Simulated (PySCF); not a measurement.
**Boranamine (BNH₄): NMR shifts, electronic excitations and K edges in gas and solvents**

Aim: compute the NMR shifts, electronic excitations and K edges of Boranamine (BNH₄) (`BN`), and see what a dielectric continuum does where one was used.

The runs use PySCF 2.14.0, with density-fitted response routines of our own; the level of theory stands in each step. All values are computed, except where a source is named. Atoms count from 0, in the outputs and in this text.

**What was measured.**

NIST CCCBDB Release 22 (SRD 101), experimental dipoles reports, for the gas: dipole moment 1.844 D.

The results are compared with them further down.

## 1. The starting structure

6 atoms, charge 0, multiplicity 1; geometry from: GFN2-xTB. The atoms were then displaced at random by about 0.01 Å, so the start is not that level's minimum.

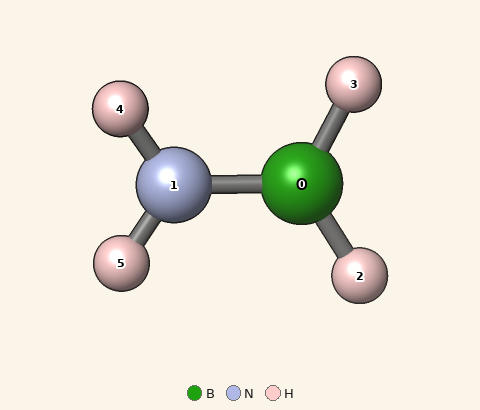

As it starts; boron green, nitrogen light blue, hydrogen pink, atoms numbered.

## 2. Optimising the geometry at PBE0-D3(BJ)/def2-SVP

What the job is given:

```
{"job": {"xc": "PBE0", "basis": "def2-SVP", "d3": "d3bj", "grid": 1, "shake": 0.01, "kind": "geom"}, "charge": 0, "multiplicity": 1}
B     -0.664990    -0.008630    -0.023110
N      0.685310    -0.020070     0.017480
H     -1.295010    -0.997660    -0.039100
H     -1.195060     1.056670    -0.066270
H      1.268420     0.800150     0.015840
H      1.225500    -0.860480     0.050500
```

Launch:

```
$ OMP_NUM_THREADS=1 python probes_run.py task.json out
```

The driver reads the jobs from task.json and runs them one after another.

The program printed:

```text
step   0  E = -81.86916329  max force = 0.028677
step   1  E = -81.87164758  max force = 0.002847
step   2  E = -81.87166662  max force = 0.000586
step   3  E = -81.87167213  max force = 0.000081
optimisation converged
```

Wall time 1.8 s (1 thread of AMD EPYC 9R14, shared host); peak memory 0.28 GiB.

Relaxation path:

```tsv
step	energy from step 0 (eV)	largest force component (eV/Å)
0	0.0000	1.4746
1	-0.0676	0.1464
2	-0.0681	0.0301
3	-0.0683	0.0042
```

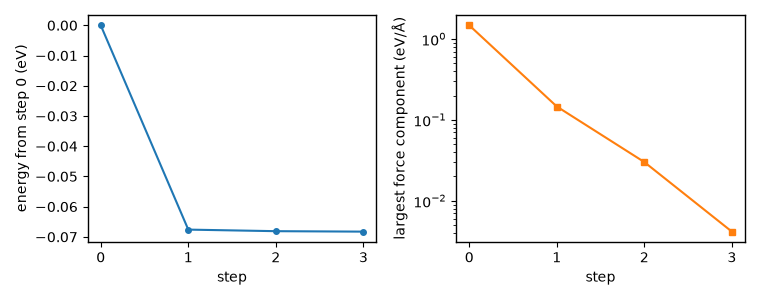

Energy and force, step by step.

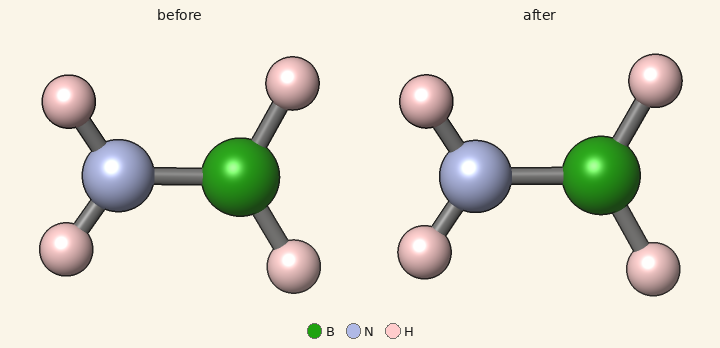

The geometry before (left) and after (right).

Distances of close pairs at the start and the end, largest changes first:

```tsv
bond	before (Å)	after (Å)	change (Å)
B0–H2	1.173	1.210	+0.037
B0–N1	1.351	1.387	+0.036
B0–H3	1.191	1.210	+0.019
N1–H5	1.000	1.012	+0.012
N1–H4	1.006	1.012	+0.006
```

The next job starts from the end point, and lists it.

```tsv
at the end point	value
point group (found at 0.08 Å tolerance)	C2v
rotational constants (GHz, main isotopes)	136.7, 27.535, 22.919
dipole moment (D)	2.23
```

## 3. Shielding tensors: PBE0/pcSseg-1 in benzene

What the job is given:

```
{"job": {"kind": "nmr", "xc": "PBE0", "basis": "pcSseg-1", "solvent": "benzene", "pop": true}, "charge": 0, "multiplicity": 1}
B     -0.581268    -0.028561    -0.170503
N      0.804794    -0.069356    -0.124616
H     -1.201453    -1.067639    -0.177415
H     -1.137548     1.045686    -0.202559
H      1.384025     0.760360    -0.117056
H      1.333475    -0.931607    -0.097016
```

Level: GIAO PBE0/pcSseg-1 NMR shielding, non-relativistic, IEF-PCM benzene.

The program printed:

```text
coarse grid: 4632 points
cycle   1  E = -81.8937496145  dE = -3.547e-02  |g| = 3.002e-01  |ddm| = 1.848e+00
cycle   2  E = -81.8901593431  dE =  3.590e-03  |g| = 3.490e-01  |ddm| = 4.243e-01
cycle   3  E = -81.9156885065  dE = -2.553e-02  |g| = 5.360e-02  |ddm| = 2.116e-01
cycle   4  E = -81.9163958690  dE = -7.074e-04  |g| = 1.012e-02  |ddm| = 4.174e-02
cycle   5  E = -81.9164236005  dE = -2.773e-05  |g| = 9.190e-04  |ddm| = 8.338e-03
cycle   6  E = -81.9164238759  dE = -2.755e-07  |g| = 6.291e-05  |ddm| = 1.098e-03
final grid: 43688 points
cycle   7  E = -81.9240112210  dE = -1.154e-05  |g| = 5.576e-03  |ddm| = 1.248e-02
cycle   8  E = -81.9240052617  dE =  5.959e-06  |g| = 7.863e-03  |ddm| = 7.045e-03
cycle   9  E = -81.9240179510  dE = -1.269e-05  |g| = 5.272e-04  |ddm| = 4.086e-03
cycle  10  E = -81.9240180347  dE = -8.367e-08  |g| = 7.570e-05  |ddm| = 4.864e-04
cycle  11  E = -81.9240180361  dE = -1.428e-09  |g| = 9.063e-06  |ddm| = 6.213e-05
cycle  12  E = -81.9240180362  dE = -2.342e-11  |g| = 1.273e-06  |ddm| = 1.208e-05
converged SCF energy = -81.9240180362

GIAO shielding tensors (ppm)
atom      isotropic    diamagn.    paramagn.     s11        s22        s33       span
  0 B       63.341     195.974    -132.633     25.280     41.506    123.237     97.956
  1 N      138.007     317.743    -179.736     18.236    173.298    222.488    204.252
  2 H       26.544      29.843      -3.299     25.014     26.998     27.620      2.606
  3 H       26.546      29.900      -3.355     25.013     26.997     27.627      2.614
  4 H       26.463      30.258      -3.795     22.701     23.899     32.788     10.087
  5 H       26.466      30.161      -3.694     22.704     23.899     32.796     10.092
```

It took 1.6 s on 1 thread of AMD EPYC 9R14, shared host; peak memory 0.31 GiB.

Shifts follow as δ = σ(reference) − σ, with reference shieldings (ppm) from runs at the same level and on the same kind of geometry: 1H TMS 31.25, 15N NH3 267.0, 11B BF3·OEt2 101.0. The references are single molecules in the same continuum, so shifts against H2O, NH3, PH3, H3PO4 or CFCl3 are not on the usual liquid scales and can be off by tens of ppm. Atoms listed in one row are averaged.

```tsv
atoms	environment	σ (ppm)	δ (ppm)
H4, H5	hydrogen on a nitrogen bonded to B	26.46	4.79
H2, H3	hydrogen on a boron bonded to N	26.54	4.71
B0	boron bonded to N, 2 H	63.3	37.7
N1	nitrogen bonded to B, 2 H	138.0	129.0
```

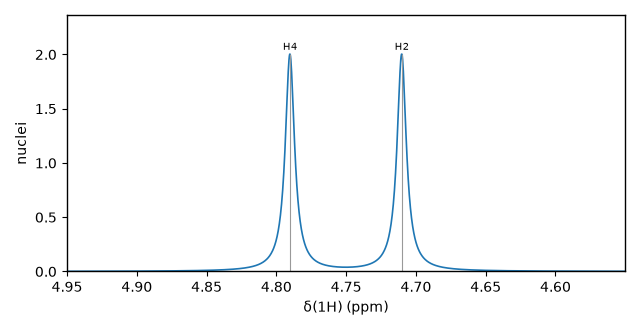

1H lines at the computed shifts, without couplings. Lines are broadened to a width of 0.01 ppm (Lorentzian).

Charges from the same density, by scheme (e):

```tsv
atoms	Mulliken	IAO	Hirshfeld	ESP fit
B0	0.11	-0.02	0.09	0.27
N1	-0.44	-0.51	-0.22	-0.78
```

Hirshfeld charges:

```tsv
atom	value (e)
B0	0.09
N1	-0.22
H2	-0.07
H3	-0.07
H4	0.14
H5	0.14
```

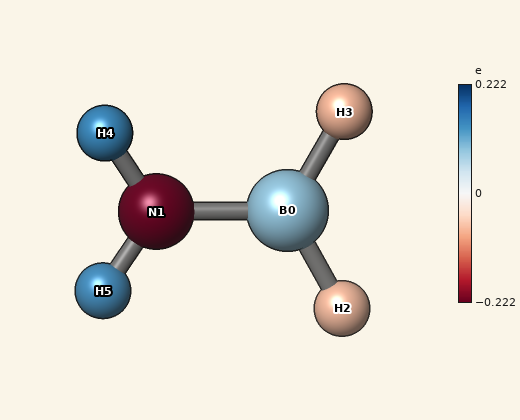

Hirshfeld charges, as colours on the atoms.

Mayer bond orders: B0–N1 1.45.

## 4. NMR shieldings: PBE0/pcSseg-1 in tetrahydrofuran

What the job is given:

```
{"job": {"kind": "nmr", "xc": "PBE0", "basis": "pcSseg-1", "solvent": "tetrahydrofuran", "pop": false}, "charge": 0, "multiplicity": 1}
B     -0.581268    -0.028561    -0.170503
N      0.804794    -0.069356    -0.124616
H     -1.201453    -1.067639    -0.177415
H     -1.137548     1.045686    -0.202559
H      1.384025     0.760360    -0.117056
H      1.333475    -0.931607    -0.097016
```

Level: GIAO PBE0/pcSseg-1 NMR shielding, non-relativistic, IEF-PCM tetrahydrofuran.

The program printed:

```text
coarse grid: 4632 points
cycle   1  E = -81.8961718986  dE = -3.782e-02  |g| = 2.967e-01  |ddm| = 1.848e+00
cycle   2  E = -81.8919969600  dE =  4.175e-03  |g| = 3.494e-01  |ddm| = 4.195e-01
cycle   3  E = -81.9176131527  dE = -2.562e-02  |g| = 5.221e-02  |ddm| = 2.089e-01
cycle   4  E = -81.9182819237  dE = -6.688e-04  |g| = 9.687e-03  |ddm| = 4.017e-02
cycle   5  E = -81.9183077777  dE = -2.585e-05  |g| = 7.867e-04  |ddm| = 8.156e-03
cycle   6  E = -81.9183079740  dE = -1.963e-07  |g| = 5.151e-05  |ddm| = 8.509e-04
final grid: 43688 points
cycle   7  E = -81.9258836962  dE = -1.169e-05  |g| = 5.521e-03  |ddm| = 1.247e-02
cycle   8  E = -81.9258779454  dE =  5.751e-06  |g| = 7.771e-03  |ddm| = 6.897e-03
cycle   9  E = -81.9258902954  dE = -1.235e-05  |g| = 5.115e-04  |ddm| = 3.989e-03
cycle  10  E = -81.9258903746  dE = -7.922e-08  |g| = 7.703e-05  |ddm| = 4.768e-04
cycle  11  E = -81.9258903761  dE = -1.499e-09  |g| = 9.618e-06  |ddm| = 6.227e-05
cycle  12  E = -81.9258903762  dE = -2.723e-11  |g| = 1.232e-06  |ddm| = 1.395e-05
converged SCF energy = -81.9258903762

GIAO shielding tensors (ppm)
atom      isotropic    diamagn.    paramagn.     s11        s22        s33       span
  0 B       63.963     195.860    -131.897     24.764     43.829    123.296     98.532
  1 N      134.918     317.913    -182.994     10.848    169.234    224.673    213.825
  2 H       26.614      29.968      -3.354     25.058     27.082     27.702      2.644
  3 H       26.616      30.027      -3.412     25.057     27.081     27.709      2.652
  4 H       26.180      30.019      -3.839     22.464     23.592     32.484     10.020
  5 H       26.184      29.922      -3.737     22.468     23.593     32.492     10.025
```

Wall time 0.89 s (1 thread of AMD EPYC 9R14, shared host); peak memory 0.31 GiB.

In short: δ B0 37.3, N1 133.2, H4 5.06, H2 4.63 ppm (means over like atoms).

## 5. Excited states and response: CAM-B3LYP/def2-SVPD

What the job is given:

```
{"job": {"kind": "uv", "xc": "CAM-B3LYP", "basis": "def2-SVPD", "dynamic": true, "nstates": 6, "ntriplets": 0}, "charge": 0, "multiplicity": 1}
B     -0.581268    -0.028561    -0.170503
N      0.804794    -0.069356    -0.124616
H     -1.201453    -1.067639    -0.177415
H     -1.137548     1.045686    -0.202559
H      1.384025     0.760360    -0.117056
H      1.333475    -0.931607    -0.097016
```

Method: TDDFT CAM-B3LYP/def2-SVPD, vertical, gas phase, core orbitals frozen in the response.

The program printed:

```text
coarse grid: 4632 points
cycle   1  E = -81.9075402533  dE = -3.250e-02  |g| = 2.807e-01  |ddm| = 2.748e+00
cycle   2  E = -81.9123808130  dE = -4.841e-03  |g| = 2.726e-01  |ddm| = 4.807e-01
cycle   3  E = -81.9276279560  dE = -1.525e-02  |g| = 3.631e-02  |ddm| = 2.119e-01
cycle   4  E = -81.9279472238  dE = -3.193e-04  |g| = 1.086e-02  |ddm| = 4.059e-02
cycle   5  E = -81.9279803266  dE = -3.310e-05  |g| = 1.239e-03  |ddm| = 1.900e-02
cycle   6  E = -81.9279809081  dE = -5.815e-07  |g| = 1.523e-04  |ddm| = 2.159e-03
final grid: 43688 points
cycle   7  E = -81.9389039823  dE = -9.340e-06  |g| = 2.691e-03  |ddm| = 1.687e-02
cycle   8  E = -81.9389033863  dE =  5.960e-07  |g| = 3.281e-03  |ddm| = 4.723e-03
cycle   9  E = -81.9389056098  dE = -2.223e-06  |g| = 6.616e-05  |ddm| = 2.216e-03
cycle  10  E = -81.9389056131  dE = -3.302e-09  |g| = 1.363e-05  |ddm| = 2.767e-04
cycle  11  E = -81.9389056132  dE = -8.806e-11  |g| = 4.765e-06  |ddm| = 3.562e-05
converged SCF energy = -81.9389056132

Static polarisability (au): isotropic 26.234, principal 21.070 26.416 31.214

Singlet excitations
state   eV       nm        f      main configurations
  1   7.2206    171.7   0.00000   H-1->L+1 0.99
  2   7.7625    159.7   0.05104   H->L 0.92
  3   8.3315    148.8   0.22792   H->L+1 0.96
  4   8.4766    146.3   0.03131   H-1->L 0.97
  5   9.2275    134.4   0.00000   H->L+3 0.97
  6   9.4912    130.6   0.04809   H-2->L+1 0.93
```

Wall time 1.6 s (1 thread of AMD EPYC 9R14, shared host); peak memory 0.34 GiB.

Frontier orbitals and where they lie:

```tsv
orbital	eV	atoms
HOMO−3	-15.95	N1 53 %, H4 18 %, H5 18 %
HOMO−2	-12.54	B0 42 %, N1 18 %, H2 18 %
HOMO−1	-10.41	B0 42 %, H3 22 %, H2 22 %
HOMO	-10.20	N1 67 %, B0 18 %, H5 6 %
LUMO	1.12	B0 54 %, H4 14 %, H5 14 %
LUMO+1	1.34	B0 53 %, N1 20 %, H2 12 %
LUMO+2	2.36	B0 38 %, N1 16 %, H4 13 %
```

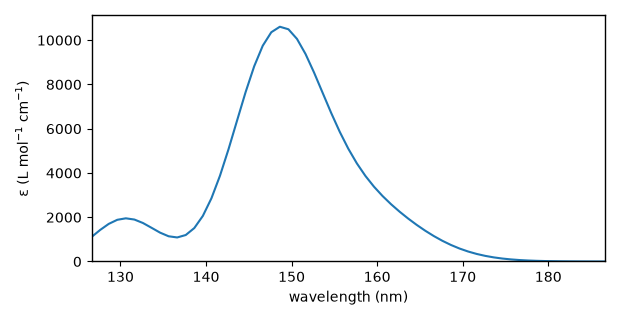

Absorption spectrum: each of the 6 states is a Gaussian band of 0.4 eV half-width at 1/e. Beyond the last state computed it falls off for lack of states.

Further results of this job:

```tsv
property	computed	measured
dipole moment (D)	1.93	1.84
polarisability (Å³)	3.89	–
HOMO–LUMO gap (eV)	11.32	–
−ε(HOMO) (eV)	10.20	–
C6 with itself (au)	275	–
```

Measured: gas; NIST CCCBDB Release 22 (SRD 101), experimental dipoles.

(Part 1 of 2 ends here.)
